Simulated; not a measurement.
# LiTa4O: from a guess to a relaxed structure, part 2 of 4

Where does this trial cell of LiTa4O go when cell and atoms are let free?

DFT PBE, scalar-relativistic, plane waves, PAW. Earlier steps stand in the parts before.

### 4 Coarse relaxation

input.yaml reads:

```yaml
crystal:
  lattice:
    - [3.20555669, -4.09738564, 0.0]
    - [3.20555669, 4.09738564, 0.0]
    - [0.0, 0.0, 3.07587725]
  atoms:
    - { symbol: Li, position: [0.5, 0.5, 0.5] }
    - { symbol: Ta, position: [0.66242537, 0.33757463, 0.0] }
    - { symbol: Ta, position: [0.80879227, 0.80879227, 0.5] }
    - { symbol: Ta, position: [0.33757463, 0.66242537, 0.0] }
    - { symbol: Ta, position: [0.19120773, 0.19120773, 0.5] }
    - { symbol: O, position: [0.0, 0.0, 0.0] }
basis:
  ecutwfc: 420
kpoints:
  mp_grid: { grid: [4, 4, 6] }
hamiltonian:
  xc: pbe
scf:
  occupations: { method: gaussian, width: 0.1 }
  lower_state_search: "off"
output:
  forces: true
  stress: true
  eigenvalues: true
relax:
  adjacent_minimum: "off"
  f_tol: 0.04
  max_steps: 70
  cell: { stress_tol: 0.4 }
```

Command:

```sh
dft run input.yaml --threads 1 --pin off --max-ram 2560MiB --backend cpu --events-out ev --progress --plain --runs-dir out
```

What it wrote:

```text
Warning: RAYON_NUM_THREADS=1 ignored (pool sized by the plan → 1); use --threads N
Engine: dft, aarch64-unknown-linux-gnu
Pseudopotentials: kind: paw
Pseudopotential: Li, paw, valence charge 3, recommended cutoff 420 eV (normal), Li.paw
Pseudopotential: Ta, paw, valence charge 13, recommended cutoff 420 eV (normal), Ta.paw
Pseudopotential: O, paw, valence charge 6, recommended cutoff 420 eV (normal), O.paw
Functional definition: PBE
  parameter kappa = 0.804
  parameter beta = 0.06672455060314922
  exchange = pbe_x(kappa = kappa, mu = beta*pi^2/3)
  correlation = pbe_c(beta = beta)
Crystal: 6 atoms, lattice volume = 80.800 Å³
Basis set: ecut = 420 eV, 1573 PW (Γ), exchange–correlation on 72×72×48 points (8 copies of the dense FFT grid, shifted against one another)
Bands: 37, of which v1, the nominal top of the filled ones, is band 31 counted from 1 (30 counted from 0)
Symmetry: 8 space group operations
Space group: Cmmm (ITA 65), of the structure as read, at distance tolerance 4.3e-5 Å
k-points: 28 of 96
Non-local potential: Li, projectors of the file, l = 0: 3, l = 1: 2, l = 2: 1
Non-local potential: Ta, projectors of the file, l = 0: 3, l = 1: 2, l = 2: 2, l = 3: 1
Non-local potential: O, projectors of the file, l = 0: 2, l = 1: 2, l = 2: 1
PAW form: soft (Blöchl's): semilocal exchange-correlation on the pseudo side does not see the compensation charge
PAW one-centre angular grid: Li, 110 points (default); XC on 64 Gauss nodes
PAW one-centre angular grid: Ta, 590 points (default); XC on 64 Gauss nodes
PAW one-centre angular grid: O, 110 points (default); XC on 64 Gauss nodes
Initial density: superposition of atomic densities (neutral atoms: chi_scale 0, normalization atom), corrected by the library's trained network
Initial wavefunctions: pseudopotential atomic-orbital guess
Functional: x = pbe(κ = 0.804, μ = 0.2195149727645171), c = pbe(β = 0.06672455060314922)
SCF iter   1: F=—  HF=-40491.027856 eV  |F-HF|=—  |Δ(HF+E_count)|=         —  Δρ=1.95e-2  dr2=2.43e-1  ethr=1.77e-3  ⟨swp⟩=5.5  Hψ=4144  notcnv=0
preconditioner: auto → Kerker (q_TF=auto, 2.603 Å⁻¹)  [metal: Δε(μ)=0.024 eV  Ē_g=5.514 eV  σ=0.100 eV  W_gap=0.14  n_scr=30 (ndim 8)  ℏωp=20.7 eV  f_vac=0.000  D(μ)=3.95/eV (n_scr^D=34)]
SCF iter   2: F=—  HF=-40490.988853 eV  |F-HF|=—  |Δ(HF+E_count)|=   3.90e-2  Δρ=1.05e-2  dr2=6.20e-2  ethr=3.99e-4  ⟨swp⟩=1.6  Hψ=1284  notcnv=0  defer=7
SCF iter   3: F=—  HF=-40490.977408 eV  |F-HF|=—  |Δ(HF+E_count)|=   1.14e-2  Δρ=3.74e-3  dr2=1.02e-2  ethr=1.02e-4  ⟨swp⟩=2.0  Hψ=1335  notcnv=0  defer=7
SCF iter   4: F=—  HF=-40490.975730 eV  |F-HF|=—  |Δ(HF+E_count)|=   1.68e-3  Δρ=8.73e-4  dr2=4.33e-4  ethr=1.67e-5  ⟨swp⟩=2.0  Hψ=1291  notcnv=0  defer=7
SCF iter   5: F=—  HF=-40490.975726 eV  |F-HF|=—  |Δ(HF+E_count)|=   3.62e-6  Δρ=2.84e-4  dr2=7.76e-5  ethr=7.10e-7  ⟨swp⟩=2.0  Hψ=1359  notcnv=0  defer=7
SCF iter   6: F=—  HF=-40490.975708 eV  |F-HF|=—  |Δ(HF+E_count)|=   1.81e-5  Δρ=6.15e-5  dr2=3.17e-6  ethr=1.27e-7  ⟨swp⟩=2.0  Hψ=1388  notcnv=0  defer=18
SCF iter   7: F=—  HF=-40490.975708 eV  |F-HF|=—  |Δ(HF+E_count)|=   1.05e-7  Δρ=1.57e-5  dr2=1.63e-7  ethr=5.20e-9  ⟨swp⟩=2.0  Hψ=1349  notcnv=0  defer=19
SCF iter   8: F=-40490.975708 eV  HF=-40490.975708 eV  |F-HF|=7.57e-10  |Δ(HF+E_count)|=   5.98e-9  Δρ=2.58e-6  dr2=4.87e-9  ethr=1.64e-10  ⟨swp⟩=9.2  Hψ=3866  notcnv=0
SCF 1 converged in 8 iterations: F = -40490.975708 eV  dr2 = 4.87e-9
relax step   1: F+E_penalty+E_count = -40490.97570767 eV  Δ(F+E_penalty+E_count) = +0.000e0 eV  max|allowed force component| = 8.188e0 eV/Å  Δτ_max = 0.0000 Å  P = +56.787 GPa  Ω = 80.800 Å³  (8 SCF iters, dr2 threshold 1.00e-7 eV, accepted)
Crystal: 6 atoms, lattice volume = 87.234 Å³
Basis set: ecut = 420 eV, 1701 PW (Γ), exchange–correlation on 72×72×48 points (8 copies of the dense FFT grid, shifted against one another)
Initial density: handed on by an earlier stage of this run
Initial wavefunctions: those handed on with the density
SCF iter   1: F=—  HF=-40495.436691 eV  |F-HF|=—  |Δ(HF+E_count)|=         —  Δρ=3.01e-2  dr2=3.32e0  ethr=3.10e-3  ⟨swp⟩=9.3  Hψ=4940  notcnv=0
preconditioner: auto → Kerker (q_TF=auto, 2.570 Å⁻¹)  [metal: Δε(μ)=0.036 eV  Ē_g=5.285 eV  σ=0.100 eV  W_gap=0.20  n_scr=30 (ndim 8)  ℏωp=19.9 eV  f_vac=0.000  D(μ)=5.25/eV (n_scr^D=56)]
SCF iter   2: F=—  HF=-40495.019430 eV  |F-HF|=—  |Δ(HF+E_count)|=   4.17e-1  Δρ=1.55e-2  dr2=8.02e-1  ethr=3.10e-3  ⟨swp⟩=2.4  Hψ=1497  notcnv=0  defer=32
SCF iter   3: F=—  HF=-40494.843745 eV  |F-HF|=—  |Δ(HF+E_count)|=   1.76e-1  Δρ=6.07e-3  dr2=1.39e-1  ethr=1.32e-3  ⟨swp⟩=2.5  Hψ=1437  notcnv=0  defer=35
SCF iter   4: F=—  HF=-40494.818542 eV  |F-HF|=—  |Δ(HF+E_count)|=   2.52e-2  Δρ=1.65e-3  dr2=2.11e-3  ethr=2.28e-4  ⟨swp⟩=2.0  Hψ=1429  notcnv=0  defer=35
SCF iter   5: F=—  HF=-40494.818396 eV  |F-HF|=—  |Δ(HF+E_count)|=   1.46e-4  Δρ=1.03e-3  dr2=7.40e-4  ethr=3.46e-6  ⟨swp⟩=2.0  Hψ=1480  notcnv=0  defer=34
SCF iter   6: F=—  HF=-40494.818235 eV  |F-HF|=—  |Δ(HF+E_count)|=   1.61e-4  Δρ=1.99e-4  dr2=4.25e-5  ethr=1.21e-6  ⟨swp⟩=2.0  Hψ=1297  notcnv=0  defer=34
SCF iter   7: F=—  HF=-40494.818169 eV  |F-HF|=—  |Δ(HF+E_count)|=   6.64e-5  Δρ=4.02e-5  dr2=1.89e-6  ethr=6.96e-8  ⟨swp⟩=2.0  Hψ=1306  notcnv=0  defer=34
SCF iter   8: F=-40494.818169 eV  HF=-40494.818169 eV  |F-HF|=2.51e-8  |Δ(HF+E_count)|=   2.59e-7  Δρ=1.04e-5  dr2=8.70e-8  ethr=9.84e-10  ⟨swp⟩=11.3  Hψ=4392  notcnv=0
SCF 2 converged in 8 iterations: F = -40494.818169 eV  dr2 = 8.70e-8
relax step   2: F+E_penalty+E_count = -40494.81816853 eV  Δ(F+E_penalty+E_count) = -3.842e0 eV  max|allowed force component| = 4.758e0 eV/Å  Δτ_max = 0.1447 Å  P = +21.633 GPa  Ω = 87.234 Å³  energy of the carried Pulay correction = -7.689e-3 eV  (8 SCF iters, dr2 threshold 6.00e-7 eV, accepted)
Crystal: 6 atoms, lattice volume = 88.183 Å³
Basis set: ecut = 420 eV, 1741 PW (Γ), exchange–correlation on 72×72×48 points (8 copies of the dense FFT grid, shifted against one another)
iter 1 solved again at ethr=2.06e-3 eV; its pass at ethr=3.10e-3 eV (dr2=1.26e0 eV) is discarded
SCF iter   1: F=—  HF=-40496.924176 eV  |F-HF|=—  |Δ(HF+E_count)|=         —  Δρ=2.25e-2  dr2=1.26e0  ethr=2.06e-3  ⟨swp⟩=1.0  Hψ=6182  notcnv=0
preconditioner: auto → Kerker (q_TF=auto, 2.566 Å⁻¹)  [metal: Δε(μ)=0.006 eV  Ē_g=5.326 eV  σ=0.100 eV  W_gap=0.03  n_scr=30 (ndim 8)  ℏωp=19.8 eV  f_vac=0.000  D(μ)=4.39/eV (n_scr^D=38)]
SCF iter   2: F=—  HF=-40496.742823 eV  |F-HF|=—  |Δ(HF+E_count)|=   1.81e-1  Δρ=1.31e-2  dr2=4.73e-1  ethr=2.06e-3  ⟨swp⟩=1.5  Hψ=1055  notcnv=0
SCF iter   3: F=—  HF=-40496.630162 eV  |F-HF|=—  |Δ(HF+E_count)|=   1.13e-1  Δρ=2.60e-3  dr2=1.41e-2  ethr=7.75e-4  ⟨swp⟩=3.0  Hψ=1566  notcnv=0  defer=3
SCF iter   4: F=—  HF=-40496.628306 eV  |F-HF|=—  |Δ(HF+E_count)|=   1.86e-3  Δρ=1.21e-3  dr2=1.37e-3  ethr=2.31e-5  ⟨swp⟩=2.1  Hψ=1482  notcnv=0  defer=3
SCF iter   5: F=—  HF=-40496.628066 eV  |F-HF|=—  |Δ(HF+E_count)|=   2.40e-4  Δρ=2.98e-4  dr2=7.59e-5  ethr=2.24e-6  ⟨swp⟩=2.0  Hψ=1315  notcnv=0  defer=3
SCF iter   6: F=—  HF=-40496.628026 eV  |F-HF|=—  |Δ(HF+E_count)|=   3.93e-5  Δρ=1.81e-4  dr2=2.53e-5  ethr=1.24e-7  ⟨swp⟩=2.0  Hψ=1718  notcnv=0  defer=3
SCF iter   7: F=—  HF=-40496.628021 eV  |F-HF|=—  |Δ(HF+E_count)|=   5.24e-6  Δρ=4.08e-5  dr2=1.55e-6  ethr=4.15e-8  ⟨swp⟩=2.0  Hψ=1295  notcnv=0  defer=3
SCF iter   8: F=-40496.628021 eV  HF=-40496.628021 eV  |F-HF|=4.11e-8  |Δ(HF+E_count)|=   3.53e-7  Δρ=8.85e-6  dr2=9.62e-8  ethr=9.84e-10  ⟨swp⟩=8.8  Hψ=4146  notcnv=0
SCF 3 converged in 8 iterations: F = -40496.628021 eV  dr2 = 9.62e-8
relax step   3: F+E_penalty+E_count = -40496.62802079 eV  Δ(F+E_penalty+E_count) = -1.810e0 eV  max|allowed force component| = 2.398e0 eV/Å  Δτ_max = 0.1947 Å  P = +10.180 GPa  Ω = 88.183 Å³  energy of the carried Pulay correction = -8.773e-3 eV  (8 SCF iters, dr2 threshold 6.00e-7 eV, accepted)
[... from here on, the SCF cycles and remarks between the steps are left out ...]
relax step   4: F+E_penalty+E_count = -40497.30359439 eV  Δ(F+E_penalty+E_count) = -6.756e-1 eV  max|allowed force component| = 3.172e-1 eV/Å  Δτ_max = 0.1955 Å  P = -1.626 GPa  Ω = 93.163 Å³  energy of the carried Pulay correction = -1.427e-2 eV  (7 SCF iters, dr2 threshold 6.00e-7 eV, accepted)
relax step   5: F+E_penalty+E_count = -40497.32379259 eV  Δ(F+E_penalty+E_count) = -2.020e-2 eV  max|allowed force component| = 2.175e-1 eV/Å  Δτ_max = 0.0194 Å  P = +0.149 GPa  Ω = 92.327 Å³  energy of the carried Pulay correction = -1.337e-2 eV  (6 SCF iters, dr2 threshold 6.00e-7 eV, accepted)
relax step   6: F+E_penalty+E_count = -40497.32587430 eV  Δ(F+E_penalty+E_count) = -2.082e-3 eV  max|allowed force component| = 3.117e-2 eV/Å  Δτ_max = 0.0073 Å  P = -0.071 GPa  Ω = 92.304 Å³  energy of the carried Pulay correction = -1.335e-2 eV  (6 SCF iters, dr2 threshold 6.00e-7 eV, accepted)
relax step   7: F+E_penalty+E_count = -40497.37462935 eV  Δ(F+E_penalty+E_count) = -4.876e-2 eV  max|allowed force component| = 3.531e-2 eV/Å  Δτ_max = 0.0000 Å  P = +0.528 GPa  Ω = 92.304 Å³  stress off target by 1.23e0 GPa  SCF on the basis re-selected at this cell (its energy is not comparable with the rows above)  (6 SCF iters)
relax step   8: F+E_penalty+E_count = -40497.37571864 eV  Δ(F+E_penalty+E_count) = -1.089e-3 eV  max|allowed force component| = 2.488e-2 eV/Å  Δτ_max = 0.0022 Å  P = -0.219 GPa  Ω = 92.661 Å³  energy of the carried Pulay correction = -3.944e-4 eV  (6 SCF iters, dr2 threshold 6.00e-7 eV, accepted)
relax step   9: F+E_penalty+E_count = -40497.37684154 eV  Δ(F+E_penalty+E_count) = -1.123e-3 eV  max|allowed force component| = 3.539e-2 eV/Å  Δτ_max = 0.0049 Å  P = +0.004 GPa  Ω = 92.580 Å³  energy of the carried Pulay correction = -3.077e-4 eV  (6 SCF iters, dr2 threshold 6.00e-7 eV, accepted)
relax step  10: F+E_penalty+E_count = -40497.38264603 eV  Δ(F+E_penalty+E_count) = -5.804e-3 eV  max|allowed force component| = 1.598e-1 eV/Å  Δτ_max = 0.0282 Å  P = +1.271 GPa  Ω = 92.159 Å³  energy of the carried Pulay correction = +1.195e-4 eV  (6 SCF iters, dr2 threshold 4.15e-7 eV, accepted)
relax step  11: F+E_penalty+E_count = -40497.38183004 eV  Δ(F+E_penalty+E_count) = +8.160e-4 eV  max|allowed force component| = 8.418e-2 eV/Å  Δτ_max = 0.0195 Å  P = +0.186 GPa  Ω = 92.574 Å³  energy of the carried Pulay correction = -3.121e-4 eV  (6 SCF iters, dr2 threshold 6.00e-7 eV, rejected (line search))
relax step  12: F+E_penalty+E_count = -40497.38874370 eV  Δ(F+E_penalty+E_count) = -6.098e-3 eV  max|allowed force component| = 1.167e-1 eV/Å  Δτ_max = 0.0093 Å  P = -0.538 GPa  Ω = 93.270 Å³  energy of the carried Pulay correction = -1.126e-3 eV  (7 SCF iters, accepted)
relax step  13: F+E_penalty+E_count = -40497.39148816 eV  Δ(F+E_penalty+E_count) = -2.744e-3 eV  max|allowed force component| = 9.910e-3 eV/Å  Δτ_max = 0.0132 Å  P = +0.089 GPa  Ω = 92.830 Å³  energy of the carried Pulay correction = -6.166e-4 eV  (6 SCF iters, dr2 threshold 6.00e-7 eV, accepted)
iter 1 solved again at ethr=4.98e-8 eV; its pass at ethr=3.10e-3 eV (dr2=3.03e-5 eV) is discarded
SCF iter   1: F=—  HF=-40497.393048 eV  |F-HF|=—  |Δ(HF+E_count)|=         —  Δρ=2.74e-4  dr2=3.46e-6  ethr=4.98e-8  ⟨swp⟩=3.4  Hψ=6797  notcnv=0
preconditioner: auto → Kerker (q_TF=auto, 2.544 Å⁻¹)  [metal: Δε(μ)=0.072 eV  Ē_g=5.207 eV  σ=0.100 eV  W_gap=0.39  n_scr=26 (ndim 8)  ℏωp=19.3 eV  f_vac=0.000  D(μ)=2.97/eV (n_scr^D=22)]
SCF iter   2: F=—  HF=-40497.393130 eV  |F-HF|=—  |Δ(HF+E_count)|=   8.21e-5  Δρ=1.40e-4  dr2=8.75e-7  ethr=5.68e-9  ⟨swp⟩=2.0  Hψ=1179  notcnv=0
SCF iter   3: F=—  HF=-40497.393163 eV  |F-HF|=—  |Δ(HF+E_count)|=   3.33e-5  Δρ=8.64e-6  dr2=1.02e-8  ethr=1.43e-9  ⟨swp⟩=2.0  Hψ=1169  notcnv=0
iter 4 did not close the SCF: its close was put off for the readings that it lacked (scf_convergence_deferred on its scf_iter line)
SCF iter   4: F=-40497.393163 eV  HF=-40497.393163 eV  |F-HF|=1.49e-9  |Δ(HF+E_count)|=   7.19e-8  Δρ=1.43e-6  dr2=9.07e-10  ethr=1.66e-11  ⟨swp⟩=2.0  Hψ=1386  notcnv=0
iter 5 did not close the SCF: its close was put off for the readings that it lacked (scf_convergence_deferred on its scf_iter line)
SCF iter   5: F=-40497.393163 eV  HF=-40497.393163 eV  |F-HF|=2.18e-11  |Δ(HF+E_count)|=   1.76e-9  Δρ=1.82e-7  dr2=4.63e-11  ethr=1.49e-12  ⟨swp⟩=2.0  Hψ=1389  notcnv=0
SCF iter   6: F=-40497.393163 eV  HF=-40497.393163 eV  |F-HF|=7.28e-12  |Δ(HF+E_count)|=  1.46e-11  Δρ=5.22e-8  dr2=3.03e-12  ethr=1.00e-12  ⟨swp⟩=2.3  Hψ=2597  notcnv=0
SCF 14 converged in 6 iterations: F = -40497.393163 eV  dr2 = 3.03e-12
relax step  14: F+E_penalty+E_count = -40497.39316348 eV  Δ(F+E_penalty+E_count) = -1.675e-3 eV  max|allowed force component| = 9.983e-3 eV/Å  Δτ_max = 0.0000 Å  P = +0.105 GPa  Ω = 92.830 Å³  stress off target by 2.09e-1 GPa  SCF on the basis re-selected at this cell (its energy is not comparable with the rows above)  (6 SCF iters)
basis re-selected at this cell: Δ(F+E_penalty+E_count) = -1.675e-3 eV, ΔP = +0.016 GPa vs the last step (what re-selecting the basis moved, of the pressure what is left beyond the Pulay correction that the steps carried, after the strain that the cell walked since its last selection, with what the two solves' SCF thresholds leave and, on support functions, any second-order correction that the steps lacked; it is no measure of the basis error at this ecutwfc). This SCF's stress stands 2.09e-1 GPa from its target on what of the cell is left free (relax.cell.stress_tol is 4.00e-1 GPa) and its largest allowed force component is 9.98e-3 eV/Å (relax.f_tol is 4.00e-2 eV/Å): within both
SCF converged after 6 iterations
Free energy (F): -40497.393163 eV
Harris-Foulkes:  -40497.393163 eV  (|F-HF|=7.28e-12)
Internal energy: -40497.378338 eV  (E = F + TS)
E sigma→0 (E₀):  -40497.385750 eV
Entropy (-TS):   -0.014826 eV (-2.471 meV/atom)
Fermi energy:    16.054147 eV
--- Per-component energies (eV) ---
  E_band       = -623.715106
  E_kinetic    = 1660.334770
  E_local      = -3185.591435  (includes V_loc(G=0)·N_el)
  E_nonlocal   = 71.348061
  E_hartree    = 1124.808085
  E_xc         = -955.952170
  E_vxc        = -921.143270  (∫ρ·V_xc dr)
  E_paw        = -33764.475466  (= ΣΔE_a)
  E_vpaw       = -498.282612  (= ΣTr[D̂ρ^β])
  E_aug_tail   = 0.003179  (compensation charges beyond the density's cutoff)
  E_ewald      = -5447.853361
  E_smearing   = -0.014826  (= −TS)
  E_closure    = 0.000000  (closes the sum)
  Σ components = -40497.393163   (vs F -40497.393163, Δ=0.00e0)
--- Forces (eV/Å), atoms counted from 1 ---
  atom   1  Li     0.00000000     0.00000000     0.00000000
  atom   2  Ta     0.00000000    -0.00998337     0.00000000
  atom   3  Ta    -0.00602835     0.00000000     0.00000000
  atom   4  Ta     0.00000000     0.00998337     0.00000000
  atom   5  Ta     0.00602835     0.00000000     0.00000000
  atom   6  O      0.00000000     0.00000000     0.00000000
  max |Σ_I F_I| component: 8.67e-19 eV/Å
--- Stress (GPa, compression-positive) ---
        0.208998       0.000000       0.000000
        0.000000       0.117456       0.000000
        0.000000       0.000000      -0.010334
  P = ⅓ Tr σ = 0.1054 GPa (1.054 kbar)
--- Band table (eV; the first three rows and the last of 28) ---
  k-point 0: bands = ["-52.3239", "-52.2986", "-51.9776", "-51.9770", "-28.6495", "-19.3575", "-18.9205", "-18.8206", "-18.8062", "-18.7986", "-18.7164", "-18.5404", "-18.4033", "-18.3641", "-18.3043", "-18.1077", "-18.0965", "-6.2692", "6.6629", "7.1096", "7.5854", "9.6887", "12.3152", "12.7078", "13.7415", "14.2124", "15.1182", "15.4790", "16.1082", "16.4411", "16.5644", "16.6000", "17.2584", "17.4929", "17.5335", "17.6397", "17.7985"]
  k-point 1: bands = ["-52.3182", "-52.2936", "-51.9730", "-51.9730", "-28.6473", "-19.3199", "-18.9249", "-18.8788", "-18.8409", "-18.7840", "-18.7682", "-18.5464", "-18.4340", "-18.3659", "-18.3236", "-18.1965", "-18.1954", "-6.2193", "7.0138", "7.2072", "7.2344", "10.4198", "12.8510", "13.2886", "13.6219", "14.3273", "14.9075", "15.2346", "15.7394", "16.2026", "16.2425", "16.5029", "16.7425", "16.9002", "17.6818", "18.2084", "18.3011"]
  k-point 2: bands = ["-52.3066", "-52.2834", "-51.9651", "-51.9639", "-28.6429", "-19.2920", "-19.1028", "-19.0526", "-18.7761", "-18.7383", "-18.6754", "-18.5777", "-18.5286", "-18.3869", "-18.3787", "-18.3728", "-18.3553", "-6.1441", "6.8574", "7.3715", "7.5400", "11.7888", "13.6029", "13.8620", "13.8880", "14.1625", "14.5721", "14.7446", "15.1247", "15.5294", "15.5559", "16.7081", "16.7208", "17.4751", "17.7925", "18.8056", "18.9295"]
  k-point 27: bands = ["-52.3006", "-52.2785", "-51.9604", "-51.9600", "-28.6408", "-19.4203", "-19.1965", "-19.1354", "-18.8028", "-18.7094", "-18.6037", "-18.5946", "-18.5335", "-18.4329", "-18.3849", "-18.3783", "-18.3342", "-6.1374", "6.6713", "7.3107", "7.6285", "12.5165", "12.7419", "13.2572", "13.3608", "13.4264", "14.2283", "14.8201", "15.1716", "16.4242", "16.8006", "17.3818", "17.9281", "17.9445", "18.8847", "19.4000", "19.4749"]
--- Relaxed structure (12 steps of the walk, 11 accepted, 2 SCFs on fresh bases) ---
  F+E_penalty+E_count = -40497.39316348 eV   max|allowed force component| = 9.983e-3 eV/Å   (the final SCF, on the basis selected at the relaxed cell)
  cell:  # Å, volume = 92.8302 Å³
    - [3.705263033326793, -4.061181818661398, 0.0]
    - [3.705263033326793, 4.061181818661398, 0.0]
    - [0.0, 0.0, 3.084523192259649]
  atoms:
    - { symbol: Li, position: [0.49999999999999994, 0.49999999999999994, 0.49999999999999994] }
    - { symbol: Ta, position: [0.7277171278099575, 0.2722828721900425, 0.0] }
    - { symbol: Ta, position: [0.803049775146394, 0.803049775146394, 0.49999999999999994] }
    - { symbol: Ta, position: [0.2722828721900425, 0.7277171278099575, 0.0] }
    - { symbol: Ta, position: [0.19695022485360614, 0.19695022485360614, 0.49999999999999994] }
    - { symbol: O, position: [1.0557130640748718e-18, -1.2022776039802273e-18, 0.0] }
```

It took 77 s on 1 thread of Arm Neoverse V2, shared host; peak memory 0.4 GiB.

The steps of the relaxation:

```csv
step,energy from step 1 (eV/cell),largest force component (eV/Å),pressure (GPa),volume (Å³)
1,0.0000,8.1877,56.79,80.80
2,-3.8425,4.7582,21.63,87.23
3,-5.6523,2.3978,10.18,88.18
4,-6.3279,0.3172,-1.63,93.16
5,-6.3481,0.2175,0.15,92.33
6,-6.3502,0.0312,-0.07,92.30
7,-6.3989,0.0353,0.53,92.30
8,-6.4000,0.0249,-0.22,92.66
9,-6.4011,0.0354,0.00,92.58
10,-6.4069,0.1598,1.27,92.16
11,-6.4061,0.0842,0.19,92.57
12,-6.4130,0.1167,-0.54,93.27
13,-6.4158,0.0099,0.09,92.83
14,-6.4175,0.0100,0.11,92.83
```

Step 1 is the start. Steps 7, 14 each repeat the geometry before them on a plane-wave basis chosen anew, so the energy can jump there without any move. Step 11 was tried and not accepted.

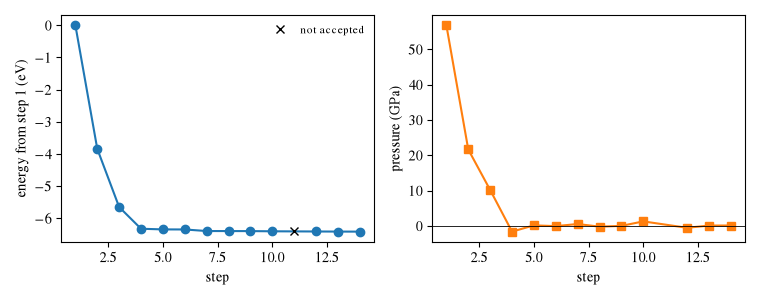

Energy and pressure along the relaxation.

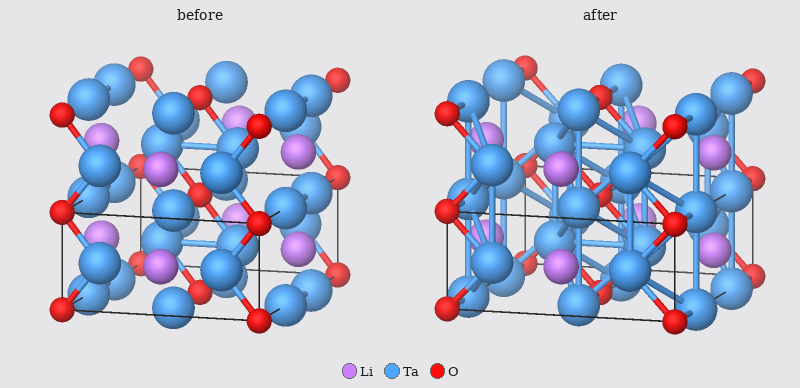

The structure before (left) and after (right) the relaxation, drawn at the same scale.

Lengths and angles in the start's conventional setting:

|  | before | after | change |
| --- | --- | --- | --- |
| a (Å) | 6.411 | 7.411 | +15.6 % |
| b (Å) | 8.195 | 8.122 | -0.9 % |
| c (Å) | 3.076 | 3.085 | +0.3 % |
| volume (Å³/atom) | 13.47 | 15.47 | +14.9 % |
| shortest distance (Å) | 1.967 | 2.123 | +8.0 % |
| space group (0.01 Å) | Cmmm | Cmmm | same |

Forces and stress were held to the start's 8 operations: a distortion of lower symmetry was not tested.

[end of part 2 of 4]
